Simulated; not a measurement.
Cu8B: single-point calculation

The run: single-point calculation of Cu8B (slab, 9 atoms in the cell). Method and program: DFT, PBEsol, plane waves, PAW, no spin polarisation.

The structure derives from a Materials Project entry.

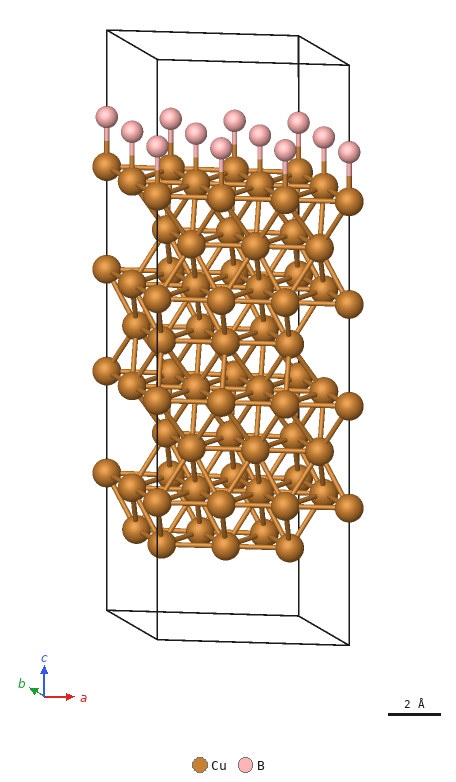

Figure 1. The structure (ball-and-stick view of the 3 × 2 repeat of the cell, with the vacuum cut short, seen slightly off an axis). An atom can appear more than once, as a periodic image. Near neighbours in the periodic cell (some may lie outside the picture): Cu has 9 Cu at 2.52 Å; Cu has 12 Cu at 2.52 to 2.55 Å; Cu has 1 B at 2.00 Å and 9 Cu at 2.52 to 2.55 Å; B has 1 Cu at 2.00 Å.

Results in brief:

```json
{"quantity": "outcome", "value": "converged"}
{"quantity": "electrons treated", "value": "155"}
{"quantity": "free energy", "value": "−52859.1061 eV"}
{"quantity": "Fermi energy", "value": "6.540 eV"}
{"quantity": "gap on the k-point mesh", "value": "none (metallic)"}
{"quantity": "largest force (length of the vector)", "value": "0.066 eV/Å"}
{"quantity": "hardware", "value": "2 threads of Intel Xeon @ 2.50GHz (Skylake/Cascade Lake), 189 GiB of memory available, shared host"}
{"quantity": "wall time", "value": "58 s (CPU time 1.9 min)"}
{"quantity": "peak memory", "value": "0.61 GiB"}
```

Notes:

Settings chosen away from the usual ones: scf.eigensolver.kind set to davidson; accuracy set to low. These settings are looser than, or depart from, a standard set-up, so the numbers are not reference values for this system. The input asks for low accuracy.

The input:
```yaml
crystal:
  lattice:
    - [2.5197984277, 0.0, 0.0]
    - [-1.2598992139, 2.1822094508, 0.0]
    - [0.0, 0.0, 33.4116958754]
  atoms:
    - { symbol: Cu, position: [0.3333333333, 0.6666666667, 0.2544019326] }
    - { symbol: Cu, position: [0.0, 0.0, 0.3160214835] }
    - { symbol: Cu, position: [0.6666666667, 0.3333333333, 0.3776410345] }
    - { symbol: Cu, position: [0.0, 0.0, 0.4392605854] }
    - { symbol: Cu, position: [0.3333333333, 0.6666666667, 0.5008772234] }
    - { symbol: Cu, position: [0.0, 0.0, 0.5623992199] }
    - { symbol: Cu, position: [0.6666666667, 0.3333333333, 0.6238082131] }
    - { symbol: Cu, position: [0.0, 0.0, 0.6865532117] }
    - { symbol: B, position: [0.0, 0.0, 0.7465564472] }
basis:
  ecutwfc: 420
kpoints:
  mp_grid: { grid: [12, 12, 1] }
hamiltonian:
  xc: pbesol
scf:
  occupations: { method: gaussian, width: 0.1 }
  eigensolver: { kind: davidson }
output:
  forces: true
  eigenvalues: true
efield:
  axis: 3
  dipole_correction: true
  ramp_width: 0.04
accuracy: low
```

Run as:
```bash
dft run input.yaml --threads 2 --pin off --max-ram 5120MiB --backend cpu --events-out ev --progress --plain --runs-dir out
```

What the program printed:
```
Engine: dft, x86_64-unknown-linux-gnu
Pseudopotentials: kind: paw
Pseudopotential: Cu, paw, valence charge 19, recommended cutoff 420 eV (normal), Cu.paw
Pseudopotential: B, paw, valence charge 3, recommended cutoff 420 eV (normal), B.paw
Functional definition: PBEsol
  exchange = pbesol_x
  correlation = pbesol_c
Crystal: 9 atoms, lattice volume = 183.722 Å³
Basis set: ecut = 420 eV, 3621 PW (Γ), exchange–correlation on 36×36×450 points (8 copies of the dense FFT grid, shifted against one another)
Bands: 93, of which v1, the nominal top of the filled ones, is band 78 counted from 1 (77 counted from 0)
Symmetry: 6 space group operations
Space group: P3m1 (ITA 156), of the structure as read, at distance tolerance 5.7e-5 Å
k-points: 19 of 144 (time reversal used)
Non-local potential: Cu, projectors of the file, l = 0: 3, l = 1: 2, l = 2: 3, l = 3: 1
Non-local potential: B, projectors of the file, l = 0: 2, l = 1: 2, l = 2: 1
PAW form: soft (Blöchl's): semilocal exchange-correlation on the pseudo side does not see the compensation charge
PAW frozen core: Cu, regenerated for the run's functional, and the local potential with it (the file was generated under x = pbe(κ = 0.804, μ = 0.2195149727645171), c = pbe(β = 0.06672455060314922))
PAW frozen core: B, regenerated for the run's functional, and the local potential with it (the file was generated under x = pbe(κ = 0.804, μ = 0.2195149727645171), c = pbe(β = 0.06672455060314922))
PAW one-centre angular grid: Cu, 590 points (default); XC on 64 Gauss nodes
PAW one-centre angular grid: B, 110 points (default); XC on 64 Gauss nodes
Initial density: superposition of atomic densities (neutral atoms: chi_scale 0, normalization atom), corrected by the library's trained network
Initial wavefunctions: pseudopotential atomic-orbital guess
Functional: x = pbesol(κ = 0.804, μ = 0.12345679012345678), c = pbesol(β = 0.046)
SCF iter   1: F=—  HF=-52859.181875 eV  |F-HF|=—  |Δ(HF+E_count)|=         —  Δρ=1.79e-2  dr2=2.87e0  ethr=1.77e-3  p=-0.010 e·Å  D=-9.41e-3 V/Å  ΔV_dip=0.31 eV  dr2_dipole=1.98e0  V_vac-E_F(+/−)=5.22/4.90 eV  ⟨swp⟩=12.1  Hψ=8716  notcnv=0  reapply=8
efield: sawtooth ramp at fractional position 0.9805 (placed from the atoms, in the widest stretch of the axis that holds none; the zero of the levels goes with the place), width 0.0400; the density the first Hamiltonian is built on has a dipole p = -0.010 e·Å; the dipole correction subtracts the counter field D = -9.41e-3 V/Å, which shifts the + side's vacuum level by +0.31 eV against the − side's; the planar-averaged density in the ramp window peaks in size at 3.3e-5 e/Å³
preconditioner: auto → LDOS  [metal: Δε(μ)=0.019 eV  Ē_g=8.591 eV  σ=0.100 eV  W_gap=0.11  n_scr=28 (ndim 8)  ℏωp=26.1 eV  f_vac=0.427  D(μ)=4.71/eV (n_scr^D=22)  β→1.0]
SCF iter   2: F=—  HF=-52859.586224 eV  |F-HF|=—  |Δ(HF+E_count)|=   4.04e-1  Δρ=4.33e-2  dr2=2.00e0  ethr=1.77e-3  p=-0.023 e·Å  D=-2.31e-2 V/Å  ΔV_dip=0.77 eV  dr2_dipole=6.82e-2  V_vac-E_F(+/−)=5.77/5.00 eV  ⟨swp⟩=4.1  Hψ=4430  notcnv=0  defer=6
SCF iter   3: F=—  HF=-52859.281871 eV  |F-HF|=—  |Δ(HF+E_count)|=   3.04e-1  Δρ=2.88e-2  dr2=8.57e-1  ethr=1.29e-3  p=-0.023 e·Å  D=-2.27e-2 V/Å  ΔV_dip=0.76 eV  dr2_dipole=2.68e-3  V_vac-E_F(+/−)=5.73/4.97 eV  ⟨swp⟩=2.1  Hψ=3516  notcnv=0  defer=2
iter 4 solved again at ethr=5.27e-5 eV; its pass at ethr=5.53e-4 eV (dr2=8.17e-2 eV) is discarded
SCF iter   4: F=—  HF=-52859.125268 eV  |F-HF|=—  |Δ(HF+E_count)|=   1.57e-1  Δρ=7.12e-3  dr2=7.47e-2  ethr=5.27e-5  p=-0.024 e·Å  D=-2.38e-2 V/Å  ΔV_dip=0.79 eV  dr2_dipole=1.03e-4  V_vac-E_F(+/−)=5.74/4.95 eV  ⟨swp⟩=3.3  Hψ=7566  notcnv=0  defer=3
eigensolver tolerance schedule: the retry pair's looser diagonalisation over-reported the residual by 0.09 of it (diagonalisation noise at 0.10 of the residual, at the tolerance the schedule requests for it); recorded, not acted on — ethr = c·dr2/N_el stays at c = 1.0e-1
SCF iter   5: F=—  HF=-52859.109286 eV  |F-HF|=—  |Δ(HF+E_count)|=   1.60e-2  Δρ=4.44e-3  dr2=2.90e-2  ethr=4.82e-5  p=-0.025 e·Å  D=-2.51e-2 V/Å  ΔV_dip=0.84 eV  dr2_dipole=6.75e-3  V_vac-E_F(+/−)=5.75/4.92 eV  ⟨swp⟩=4.2  Hψ=4491  notcnv=0  defer=1
SCF iter   6: F=—  HF=-52859.107620 eV  |F-HF|=—  |Δ(HF+E_count)|=   1.67e-3  Δρ=3.21e-3  dr2=1.23e-2  ethr=1.87e-5  p=-0.025 e·Å  D=-2.46e-2 V/Å  ΔV_dip=0.82 eV  dr2_dipole=1.50e-5  V_vac-E_F(+/−)=5.74/4.92 eV  ⟨swp⟩=2.0  Hψ=3258  notcnv=0
SCF iter   7: F=—  HF=-52859.106620 eV  |F-HF|=—  |Δ(HF+E_count)|=   1.00e-3  Δρ=1.60e-3  dr2=1.24e-2  ethr=7.94e-6  p=-0.025 e·Å  D=-2.44e-2 V/Å  ΔV_dip=0.81 eV  dr2_dipole=5.93e-3  V_vac-E_F(+/−)=5.76/4.94 eV  ⟨swp⟩=2.7  Hψ=3335  notcnv=0  defer=5
SCF iter   8: F=—  HF=-52859.106270 eV  |F-HF|=—  |Δ(HF+E_count)|=   3.50e-4  Δρ=7.23e-4  dr2=1.41e-3  ethr=7.94e-6  p=-0.025 e·Å  D=-2.42e-2 V/Å  ΔV_dip=0.81 eV  dr2_dipole=1.02e-4  V_vac-E_F(+/−)=5.76/4.95 eV  ⟨swp⟩=2.1  Hψ=3269  notcnv=0  defer=1
SCF iter   9: F=—  HF=-52859.106263 eV  |F-HF|=—  |Δ(HF+E_count)|=   7.32e-6  Δρ=1.47e-4  dr2=1.40e-4  ethr=9.08e-7  p=-0.024 e·Å  D=-2.38e-2 V/Å  ΔV_dip=0.80 eV  dr2_dipole=2.40e-5  V_vac-E_F(+/−)=5.76/4.97 eV  ⟨swp⟩=3.7  Hψ=3575  notcnv=0  defer=8
SCF iter  10: F=—  HF=-52859.106121 eV  |F-HF|=—  |Δ(HF+E_count)|=   1.42e-4  Δρ=1.35e-4  dr2=1.67e-4  ethr=9.06e-8  p=-0.024 e·Å  D=-2.37e-2 V/Å  ΔV_dip=0.79 eV  dr2_dipole=2.70e-5  V_vac-E_F(+/−)=5.77/4.98 eV  ⟨swp⟩=3.4  Hψ=3694  notcnv=0  defer=4
SCF iter  11: F=—  HF=-52859.106122 eV  |F-HF|=—  |Δ(HF+E_count)|=   1.37e-6  Δρ=1.07e-4  dr2=7.53e-5  ethr=9.06e-8  p=-0.024 e·Å  D=-2.36e-2 V/Å  ΔV_dip=0.79 eV  dr2_dipole=5.10e-6  V_vac-E_F(+/−)=5.77/4.98 eV  ⟨swp⟩=2.1  Hψ=3261  notcnv=0  defer=2
SCF iter  12: F=—  HF=-52859.106124 eV  |F-HF|=—  |Δ(HF+E_count)|=   2.00e-6  Δρ=3.60e-5  dr2=9.99e-6  ethr=4.86e-8  p=-0.024 e·Å  D=-2.35e-2 V/Å  ΔV_dip=0.78 eV  dr2_dipole=7.75e-6  V_vac-E_F(+/−)=5.77/4.99 eV  ⟨swp⟩=2.1  Hψ=3281  notcnv=0  defer=2
SCF iter  13: F=—  HF=-52859.106124 eV  |F-HF|=—  |Δ(HF+E_count)|=   4.84e-7  Δρ=3.07e-5  dr2=8.29e-6  ethr=6.44e-9  p=-0.024 e·Å  D=-2.34e-2 V/Å  ΔV_dip=0.78 eV  dr2_dipole=8.65e-6  V_vac-E_F(+/−)=5.77/4.99 eV  ⟨swp⟩=2.2  Hψ=3264  notcnv=0
SCF iter  14: F=—  HF=-52859.106124 eV  |F-HF|=—  |Δ(HF+E_count)|=   6.44e-7  Δρ=1.19e-5  dr2=8.89e-7  ethr=5.35e-9  p=-0.024 e·Å  D=-2.33e-2 V/Å  ΔV_dip=0.78 eV  dr2_dipole=5.27e-7  V_vac-E_F(+/−)=5.77/5.00 eV  ⟨swp⟩=2.1  Hψ=3254  notcnv=0
SCF iter  15: F=—  HF=-52859.106124 eV  |F-HF|=—  |Δ(HF+E_count)|=   2.46e-7  Δρ=4.41e-6  dr2=1.09e-7  ethr=5.73e-10  p=-0.024 e·Å  D=-2.32e-2 V/Å  ΔV_dip=0.78 eV  dr2_dipole=4.77e-8  V_vac-E_F(+/−)=5.77/5.00 eV  ⟨swp⟩=2.5  Hψ=3273  notcnv=0  defer=1
SCF iter  16: F=-52859.106124 eV  HF=-52859.106124 eV  |F-HF|=6.28e-8  |Δ(HF+E_count)|=   4.84e-8  Δρ=3.28e-6  dr2=9.46e-8  ethr=7.06e-11  p=-0.024 e·Å  D=-2.32e-2 V/Å  ΔV_dip=0.78 eV  dr2_dipole=3.14e-8  V_vac-E_F(+/−)=5.77/5.00 eV  ⟨swp⟩=3.1  Hψ=3340  notcnv=0  defer=2
SCF 1 converged in 16 iterations: F = -52859.106124 eV  dr2 = 9.46e-8
  Residual-converged pass: ⟨swp⟩=3.0  Hψ=4024  notcnv=0  max |occ|·‖R‖ = 6.4e-6 eV (tolerance 6.7e-6 eV)  dr2=9.58e-8  dr2_onsite=4.09e-9  max |Δocc| = 1.5e-10
  greatest PAW one-centre occupation: 1.000 electrons in one spin orbital (limit 2), on the Cu atom at site 0 (counted from 0), in its partial waves of l = 0
```

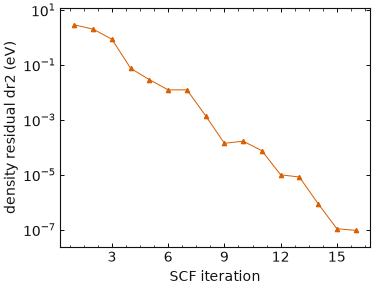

Figure 2. Convergence of the self-consistent field: density residual dr2 against the SCF iteration. The residual falls almost steadily, with no more than small rises.

```
SCF converged after 16 iterations
Free energy (F): -52859.106124 eV
Harris-Foulkes:  -52859.106124 eV  (|F-HF|=6.28e-8)
Internal energy: -52859.081348 eV  (E = F + TS)
E sigma→0 (E₀):  -52859.093736 eV
Entropy (-TS):   -0.024777 eV (-2.753 meV/atom)
Fermi energy:    6.540269 eV
Dipole field:    D = -0.022953 V/Å  (p = -0.023304 e·Å, saw-weighted, corrected)
Work function:   Φ+ = 5.7699 eV   Φ− = 5.0030 eV
Levels:          The Fermi level and band energies are counted from a zero that moves with the ramp; work functions are not
--- Per-component energies (eV) ---
  E_band       = -4413.716037
  E_kinetic    = 2439.018154
  E_local      = -575986.643371  (includes V_loc(G=0)·N_el)
  E_nonlocal   = 3143.126087
  E_hartree    = 285271.290478
  E_xc         = -741.407810
  E_vxc        = -957.622466  (∫ρ·V_xc dr)
  E_paw        = -13082.263353  (= ΣΔE_a)
  E_vpaw       = -3591.275696  (= ΣTr[D̂ρ^β])
  E_aug_tail   = 0.001947  (compensation charges beyond the density's cutoff)
  E_efield     = 0.000267  (sawtooth field / dipole correction)
  E_vefield    = -2.972082  (∫n·V_field dr)
  E_ewald      = 246096.131926
  E_core_change = 1.664328  (= ΣΔE_core)
  E_smearing   = -0.024777  (= −TS)
  E_closure    = 0.000000  (closes the sum)
  Σ components = -52859.106124   (vs F -52859.106124, Δ=0.00e0)
--- Forces (eV/Å), atoms counted from 1 ---
  atom   1  Cu    -0.00000000    -0.00000000     0.06635999
  atom   2  Cu     0.00000000    -0.00000000    -0.02264741
  atom   3  Cu    -0.00000000     0.00000000    -0.02713144
  atom   4  Cu     0.00000000    -0.00000000    -0.02076668
  atom   5  Cu     0.00000000    -0.00000000    -0.00061634
  atom   6  Cu    -0.00000000     0.00000000    -0.00197105
  atom   7  Cu    -0.00000000     0.00000000     0.02676867
  atom   8  Cu    -0.00000000     0.00000000    -0.00755106
  atom   9  B      0.00000000    -0.00000000    -0.01241751
  max |Σ_I F_I| component: 2.72e-5 eV/Å
--- Band table (eV; the first three rows and the last of 19) ---
  k-point 0: bands = ["-106.0926", "-105.7566", "-105.7272", "-105.7195", "-105.7127", "-105.7045", "-105.6620", "-105.4930", "-63.7419", "-63.4924", "-63.4924", "-63.2980", "-63.2862", "-63.2629", "-63.2337", "-63.2337", "-63.2259", "-63.2000", "-63.2000", "-63.1938", "-63.1894", "-63.1894", "-63.1802", "-63.1802", "-63.1714", "-63.1705", "-63.1705", "-63.1243", "-63.1243", "-62.9967", "-62.9967", "-62.9571", "-3.6101", "-2.9838", "-2.5446", "-1.8846", "-1.0408", "-0.1456", "0.6163", "1.0679", "1.2423", "2.8060", "3.2780", "3.3189", "3.3825", "3.3825", "3.4250", "3.4616", "3.4884", "3.4884", "3.4948", "3.4948", "3.5257", "3.5257", "3.6133", "3.6170", "3.6170", "3.6446", "3.6446", "3.6798", "3.6798", "3.8067", "3.8067", "4.0860", "4.0860", "4.1522", "4.2835", "4.2835", "4.3898", "4.3898", "4.5274", "4.5274", "4.5967", "4.5967", "4.7851", "4.7851", "4.8899", "4.8987", "4.8987", "4.9742", "4.9742", "5.9211", "10.6436", "11.1605", "11.7681", "12.4729", "12.5643", "13.8767", "14.1372", "15.3874", "15.3874", "15.6418", "16.1423"]
  k-point 1: bands = ["-106.0918", "-105.7558", "-105.7263", "-105.7187", "-105.7120", "-105.7038", "-105.6612", "-105.4922", "-63.7410", "-63.4989", "-63.4940", "-63.2956", "-63.2847", "-63.2623", "-63.2406", "-63.2353", "-63.2269", "-63.2062", "-63.2019", "-63.1982", "-63.1924", "-63.1911", "-63.1851", "-63.1818", "-63.1769", "-63.1719", "-63.1713", "-63.1305", "-63.1259", "-63.0032", "-62.9983", "-62.9564", "-3.4138", "-2.7551", "-2.3215", "-1.6690", "-0.8345", "0.0505", "0.7990", "1.2293", "1.3884", "2.8309", "3.1734", "3.2293", "3.2887", "3.3446", "3.3651", "3.4335", "3.4481", "3.4601", "3.5110", "3.5350", "3.5591", "3.5722", "3.5750", "3.6048", "3.6722", "3.6825", "3.7043", "3.7130", "3.7500", "3.7590", "3.8522", "3.8801", "3.9615", "4.0623", "4.2433", "4.2485", "4.2892", "4.3718", "4.4121", "4.5211", "4.5482", "4.6027", "4.6767", "4.7911", "4.8325", "4.9062", "4.9804", "5.1901", "5.7854", "6.5512", "10.7452", "11.3511", "11.9540", "12.6699", "12.7527", "14.0753", "14.2955", "14.8116", "15.1472", "15.8353", "16.3541"]
  k-point 2: bands = ["-106.0898", "-105.7537", "-105.7238", "-105.7165", "-105.7100", "-105.7021", "-105.6592", "-105.4901", "-63.7387", "-63.5168", "-63.4985", "-63.2890", "-63.2809", "-63.2620", "-63.2583", "-63.2399", "-63.2338", "-63.2213", "-63.2129", "-63.2070", "-63.2031", "-63.1957", "-63.1949", "-63.1891", "-63.1863", "-63.1758", "-63.1726", "-63.1472", "-63.1302", "-63.0209", "-63.0028", "-62.9546", "-2.8366", "-2.0854", "-1.6710", "-1.0461", "-0.2493", "0.5907", "1.2871", "1.6475", "1.7680", "2.8071", "2.9515", "2.9854", "3.0708", "3.1057", "3.1864", "3.2553", "3.2904", "3.3901", "3.4713", "3.5279", "3.5549", "3.6010", "3.6427", "3.6548", "3.7239", "3.7415", "3.7692", "3.7955", "3.8428", "3.8548", "3.8794", "3.9483", "4.0120", "4.0987", "4.1119", "4.2004", "4.2329", "4.3204", "4.3662", "4.5140", "4.5288", "4.6122", "4.8001", "4.8361", "4.9217", "4.9975", "5.2430", "5.8894", "6.7909", "7.7364", "11.0506", "11.9015", "12.4932", "13.1059", "13.2618", "13.4429", "14.5542", "14.6676", "14.9449", "16.4043", "16.9564"]
  k-point 18: bands = ["-106.0800", "-105.7435", "-105.7114", "-105.7064", "-105.7003", "-105.6944", "-105.6497", "-105.4802", "-63.7278", "-63.5611", "-63.5605", "-63.3056", "-63.3040", "-63.2764", "-63.2758", "-63.2757", "-63.2635", "-63.2623", "-63.2586", "-63.2519", "-63.2479", "-63.2387", "-63.2288", "-63.2126", "-63.2120", "-63.2108", "-63.1914", "-63.1819", "-63.1815", "-63.0652", "-63.0640", "-62.9462", "2.1610", "2.3264", "2.3479", "2.4066", "2.4072", "2.4155", "2.4723", "2.4793", "2.4808", "2.5359", "2.5881", "2.5973", "2.6380", "2.6538", "2.7995", "2.8610", "2.8946", "3.1232", "3.2058", "3.2360", "3.2378", "3.3035", "3.3747", "3.6034", "3.7104", "3.7708", "3.9612", "4.0642", "4.0862", "4.3731", "4.3842", "4.4575", "4.4605", "4.8166", "4.8254", "4.8440", "4.8775", "4.9173", "4.9232", "4.9346", "6.0981", "6.3998", "6.4200", "9.7186", "9.9454", "9.9523", "10.1708", "10.1873", "10.3644", "10.3803", "10.5956", "10.9892", "11.0755", "11.1891", "11.4089", "11.7754", "12.9039", "13.2323", "13.5825", "14.1104", "14.2503"]
```
